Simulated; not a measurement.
**Tc: what the functional changes**

How much do pressure and electronic structure of Tc hang on the functional? The cell is held and solved under LDA, PBEsol, r²SCAN. Some runs scale the volume too.

Program: an electronic-structure code. Level of theory: DFT, scalar-relativistic, functionals as named in each step. These are calculated values, not measurements.

### 1 The starting structure

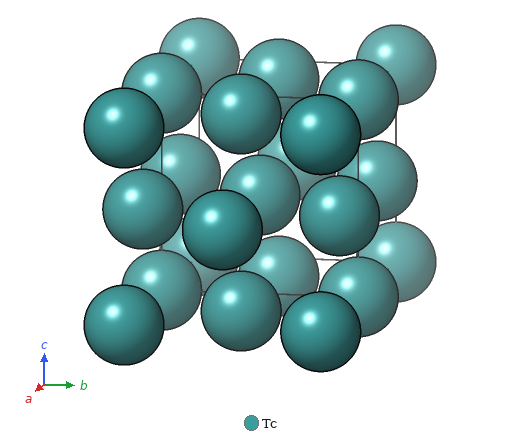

The starting structure, seen slightly off an axis (technetium teal). 2×1×1 cells are drawn. Atoms on the faces are drawn again on the opposite ones. The cell drawn here is the conventional one.

Structure file:

```
CELL_PARAMETERS angstrom
0.00000 1.95000 1.95000
1.95000 0.00000 1.95000
1.95000 1.95000 0.00000
ATOMIC_POSITIONS crystal
Tc 0.00000 0.00000 0.00000
```

### 2 LDA, LAPW

The input, input.yaml:

```yaml
crystal:
  lattice:
    - [0.0, 1.95, 1.95]
    - [1.95, 0.0, 1.95]
    - [1.95, 1.95, 0.0]
  atoms:
    - { symbol: Tc, position: [0.0, 0.0, 0.0] }
kpoints:
  mp_grid: { grid: [14, 14, 14] }
  band_path:
    path:
      - [0.0, 0.0, 0.0]
      - [0.5, 0.0, 0.5]
      - [0.625, 0.25, 0.625]
      - [0.375, 0.375, 0.75]
      - [0.0, 0.0, 0.0]
      - [0.5, 0.5, 0.5]
      - [0.5, 0.25, 0.75]
      - [0.5, 0.0, 0.5]
    npoints: 5
scf:
  occupations: { method: fermi_dirac, width: 0.05 }
hamiltonian:
  xc: lda
  pseudopotentials: { kind: all_electron, lapw: { basis_error: 0.0005 } }
output:
  forces: true
  stress: true
  eigenvalues: true
```

Standard output, cut to the lines that bear on the results:

```text
LAPW: plane waves up to 8.407 Å⁻¹, error target 5.0e-4 eV per atom; small_component_spin mean_spin; Tc in spheres of 1.379 Å, 31 of its electrons in bands, Dirac shells []
[...]
Pseudopotentials: kind: all_electron
Pseudopotential: Tc, LAPW, valence charge 31, Koelling and Harmon's equation, gaussian nucleus
Functional definition: SPW92
[...]
Crystal: 1 atoms, lattice volume = 14.830 Å³
Basis set: ecut = 269.2577220065723 eV, 169 PW (Γ), exchange–correlation at level 2
Bands: 20, of which v1, the nominal top of the filled ones, is band 16 counted from 1 (15 counted from 0)
Symmetry: 48 space group operations
Space group: Fm-3m (ITA 225), of the structure as read, at distance tolerance 2.5e-5 Å
k-points: 104 of 2744
[...]
SCF iter   1: F=—  HF=-116509.818341 eV  |F-HF|=—  |Δ(HF+E_count)|=         —  Δρ=2.24e-2  dr2=3.45e-2  ethr=1.10e-4  ⟨swp⟩=3.0  Hψ=13370  notcnv=0
[...]
the basis was enlarged: its passes take 487.2 KiB over the memory plan, 1 of 1 planned eigensolver slots
[...]
SCF iter   6: F=-116509.649325 eV  HF=-116509.649325 eV  |F-HF|=7.28e-11  |Δ(HF+E_count)|=   6.65e-8  Δρ=5.94e-6  dr2=3.01e-9  ethr=3.97e-9  ⟨swp⟩=2.0  Hψ=5902  notcnv=0
[...]
NSCF: frozen V_eff on 36 k-points
SCF converged after 6 iterations
Free energy (F): -116509.649325 eV
[...]
E sigma→0 (E₀):  -116509.645102 eV
Entropy (-TS):   -0.008445 eV (-8.445 meV/atom)
Fermi energy:    23.528312 eV
[...]
--- Forces (eV/Å), atoms counted from 1 ---
  atom   1  Tc    -0.00000000    -0.00000000    -0.00000000
[...]
--- Stress (GPa, compression-positive) ---
      -20.162706       0.000000       0.000000
        0.000000     -20.162706      -0.000000
        0.000000      -0.000000     -20.162706
  P = ⅓ Tr σ = -20.1627 GPa (-201.627 kbar)
--- Band table (eV; the first three rows and the last of 104) ---
  k-point 0: bands = ["-384.9898", "-384.9898", "-384.9898", "-219.7313", "-219.7313", "-219.7154", "-219.7154", "-219.7154", "-43.2399", "-14.6776", "-14.6776", "-14.6776", "16.1984", "21.8523", "21.8523", "21.8523", "24.3500", "24.3500", "37.4918", "42.7403"]
[...]
```

Run time: 13 s. Hardware: 1 thread, shared host.

Result: pressure -20.16 GPa; no gap.

### 3 PBEsol, LAPW

input.yaml: that of step 2 with these lines changed.

```diff
@@ -23,3 +23,3 @@
 hamiltonian:
-  xc: lda
+  xc: pbesol
   pseudopotentials: { kind: all_electron, lapw: { basis_error: 0.0005 } }
```

Standard output, cut to the lines that bear on the results:

```text
LAPW: plane waves up to 8.412 Å⁻¹, error target 5.0e-4 eV per atom; small_component_spin mean_spin; Tc in spheres of 1.379 Å, 31 of its electrons in bands, Dirac shells []
[...]
[... 2 set-up lines as earlier in the session ...]
Functional definition: PBEsol
[...]
Crystal: 1 atoms, lattice volume = 14.830 Å³
Basis set: ecut = 269.6151010838907 eV, 169 PW (Γ), exchange–correlation at level 2
Bands: 20, of which v1, the nominal top of the filled ones, is band 16 counted from 1 (15 counted from 0)
[... 2 set-up lines as earlier in the session ...]
k-points: 104 of 2744
[...]
SCF iter   1: F=—  HF=-116566.119604 eV  |F-HF|=—  |Δ(HF+E_count)|=         —  Δρ=2.35e-2  dr2=3.78e-2  ethr=1.21e-4  ⟨swp⟩=3.0  Hψ=13321  notcnv=0
[...]
the basis was enlarged: its passes take 493.8 KiB over the memory plan, 1 of 1 planned eigensolver slots
[...]
SCF iter   6: F=-116565.943163 eV  HF=-116565.943163 eV  |F-HF|=1.31e-10  |Δ(HF+E_count)|=   1.10e-7  Δρ=8.06e-6  dr2=5.57e-9  ethr=5.85e-9  ⟨swp⟩=2.0  Hψ=5902  notcnv=0
[...]
NSCF: frozen V_eff on 36 k-points
SCF converged after 6 iterations
Free energy (F): -116565.943163 eV
[...]
E sigma→0 (E₀):  -116565.938961 eV
Entropy (-TS):   -0.008403 eV (-8.403 meV/atom)
Fermi energy:    23.686381 eV
[...]
--- Forces (eV/Å), atoms counted from 1 ---
  atom   1  Tc    -0.00000000     0.00000000     0.00000000
[...]
--- Stress (GPa, compression-positive) ---
      -15.189726       0.000000      -0.000000
        0.000000     -15.189726       0.000000
       -0.000000       0.000000     -15.189726
  P = ⅓ Tr σ = -15.1897 GPa (-151.897 kbar)
--- Band table (eV; the first three rows and the last of 104) ---
[... band rows left out ...]
[...]
```

Run time: 12 s. Hardware: 1 thread, shared host.

Read from it: pressure -15.19 GPa; no gap.

### 4 PBEsol, LAPW, volume × 1.04

The input, input.yaml:

```yaml
crystal:
  lattice:
    - [0.0, 1.9756608374, 1.9756608374]
    - [1.9756608374, 0.0, 1.9756608374]
    - [1.9756608374, 1.9756608374, 0.0]
  atoms:
    - { symbol: Tc, position: [0.0, 0.0, 0.0] }
kpoints:
  mp_grid: { grid: [14, 14, 14] }
scf:
  occupations: { method: fermi_dirac, width: 0.05 }
hamiltonian:
  xc: pbesol
  pseudopotentials: { kind: all_electron, lapw: { basis_error: 0.0005 } }
output:
  forces: true
  stress: true
  eigenvalues: true
```

Standard output, cut to the lines that bear on the results:

```text
LAPW: plane waves up to 8.295 Å⁻¹, error target 5.0e-4 eV per atom; small_component_spin mean_spin; Tc in spheres of 1.397 Å, 31 of its electrons in bands, Dirac shells []
[...]
[... 3 set-up lines as earlier in the session ...]
[...]
Crystal: 1 atoms, lattice volume = 15.423 Å³
Basis set: ecut = 262.13664065053786 eV, 169 PW (Γ), exchange–correlation at level 2
Bands: 20, of which v1, the nominal top of the filled ones, is band 16 counted from 1 (15 counted from 0)
[... 2 set-up lines as earlier in the session ...]
k-points: 104 of 2744
[...]
SCF iter   1: F=—  HF=-116566.045753 eV  |F-HF|=—  |Δ(HF+E_count)|=         —  Δρ=2.27e-2  dr2=3.75e-2  ethr=1.20e-4  ⟨swp⟩=3.0  Hψ=13324  notcnv=0
[...]
the basis was enlarged: its passes take 493.8 KiB over the memory plan, 1 of 1 planned eigensolver slots
[...]
SCF iter   6: F=-116565.869354 eV  HF=-116565.869354 eV  |F-HF|=4.07e-10  |Δ(HF+E_count)|=   2.00e-7  Δρ=2.39e-6  dr2=4.60e-10  ethr=1.91e-9  ⟨swp⟩=2.0  Hψ=5907  notcnv=0
[...]
SCF converged after 6 iterations
Free energy (F): -116565.869354 eV
[...]
E sigma→0 (E₀):  -116565.864885 eV
Entropy (-TS):   -0.008938 eV (-8.938 meV/atom)
Fermi energy:    22.607221 eV
[...]
--- Forces (eV/Å), atoms counted from 1 ---
  atom   1  Tc     0.00000000     0.00000000     0.00000000
[...]
--- Stress (GPa, compression-positive) ---
      -24.316274      -0.000000       0.000000
       -0.000000     -24.316274      -0.000000
        0.000000      -0.000000     -24.316274
  P = ⅓ Tr σ = -24.3163 GPa (-243.163 kbar)
--- Band table (eV; the first three rows and the last of 104) ---
[... band rows left out ...]
[...]
```

Wall time 11 s (1 thread, shared host).

This run gives: pressure -24.32 GPa; no gap.

### 5 r²SCAN, LAPW

The input, input.yaml:

```yaml
crystal:
  lattice:
    - [0.0, 1.95, 1.95]
    - [1.95, 0.0, 1.95]
    - [1.95, 1.95, 0.0]
  atoms:
    - { symbol: Tc, position: [0.0, 0.0, 0.0] }
kpoints:
  mp_grid: { grid: [14, 14, 14] }
  band_path:
    path:
      - [0.0, 0.0, 0.0]
      - [0.5, 0.0, 0.5]
      - [0.625, 0.25, 0.625]
      - [0.375, 0.375, 0.75]
      - [0.0, 0.0, 0.0]
      - [0.5, 0.5, 0.5]
      - [0.5, 0.25, 0.75]
      - [0.5, 0.0, 0.5]
    npoints: 5
scf:
  occupations: { method: fermi_dirac, width: 0.05 }
hamiltonian:
  xc: r2scan
  pseudopotentials: { kind: all_electron, lapw: { basis_error: 0.0005 } }
output:
  forces: true
  stress: true
  eigenvalues: true
```

Standard output, cut to the lines that bear on the results:

```text
LAPW: plane waves up to 8.415 Å⁻¹, error target 5.0e-4 eV per atom; small_component_spin mean_spin; Tc in spheres of 1.379 Å, 31 of its electrons in bands, Dirac shells []
[...]
[... 2 set-up lines as earlier in the session ...]
Functional definition: r2SCAN
[...]
Crystal: 1 atoms, lattice volume = 14.830 Å³
Basis set: ecut = 269.7817100137567 eV, 169 PW (Γ), exchange–correlation at level 3
Bands: 20, of which v1, the nominal top of the filled ones, is band 16 counted from 1 (15 counted from 0)
[... 2 set-up lines as earlier in the session ...]
k-points: 104 of 2744
[...]
SCF iter   1: F=—  HF=-116643.448337 eV  |F-HF|=—  |Δ(HF+E_count)|=         —  Δρ=2.29e-2  dr2=3.63e-2  dr2_τ=1.47e-1  ethr=1.16e-4  ⟨swp⟩=3.0  Hψ=13372  notcnv=0
[...]
the basis was enlarged: its passes take 4.1 MiB over the memory plan, 1 of 1 planned eigensolver slots
[...]
SCF iter   6: F=-116643.325562 eV  HF=-116643.325562 eV  |F-HF|=1.11e-9  |Δ(HF+E_count)|=   2.44e-6  Δρ=3.86e-6  dr2=1.85e-9  dr2_τ=4.04e-9  ethr=1.34e-9  ⟨swp⟩=3.0  Hψ=6501  notcnv=0
[...]
NSCF: frozen V_eff on 36 k-points
SCF converged after 6 iterations
Free energy (F): -116643.325562 eV
[...]
E sigma→0 (E₀):  -116643.321336 eV
Entropy (-TS):   -0.008452 eV (-8.452 meV/atom)
Fermi energy:    23.770818 eV
[...]
--- Forces (eV/Å), atoms counted from 1 ---
  atom   1  Tc    -0.00000000     0.00000000     0.00000000
[...]
--- Stress (GPa, compression-positive) ---
      -11.180443       0.000000       0.000000
        0.000000     -11.180443       0.000000
        0.000000       0.000000     -11.180443
  P = ⅓ Tr σ = -11.1804 GPa (-111.804 kbar)
--- Band table (eV; the first three rows and the last of 104) ---
[... band rows left out ...]
[...]
```

It took 15 s on 1 thread, shared host.

This run gives: pressure -11.18 GPa; no gap.

### 6 Functionals side by side

```
                        run  pressure (GPa)  SCF cycles, all passes
                  LDA, LAPW          -20.16                       6
               PBEsol, LAPW          -15.19                       6
PBEsol, LAPW, volume × 1.04          -24.32                       6
               r²SCAN, LAPW          -11.18                       6
```

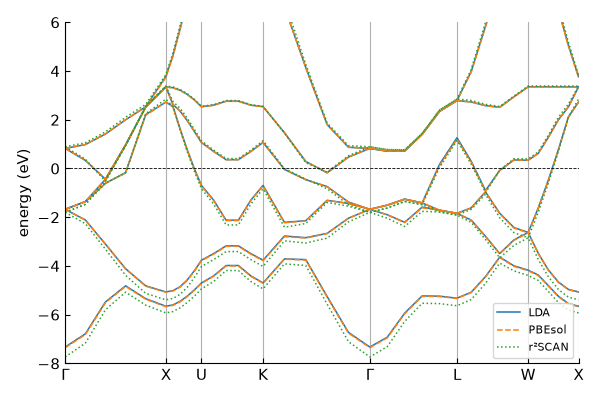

The leg U–K joins two equivalent points. Bands of 3 runs (LDA; PBEsol; r²SCAN) drawn together, counted from each run's Fermi level.

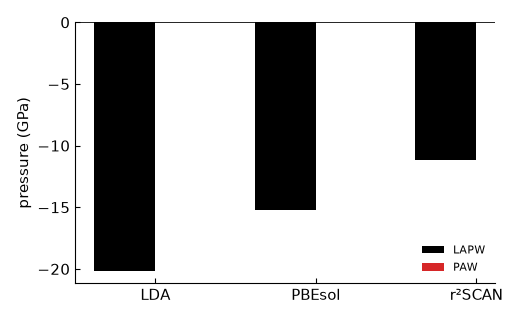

Pressure at the given cell by functional.

### 7 Outcome

| quantity | value |
| --- | --- |
| pressure, LDA (LAPW) | -20.16 GPa |
| pressure, PBEsol (LAPW) | -15.19 GPa |
| pressure, r²SCAN (LAPW) | -11.18 GPa |
| pressure, PBEsol, LAPW, volume × 1.04 | -24.32 GPa |

LAPW pressures run LDA (-20.2 GPa) < PBEsol (-15.2 GPa) < r²SCAN (-11.2 GPa); a lower pressure means a smaller equilibrium volume.
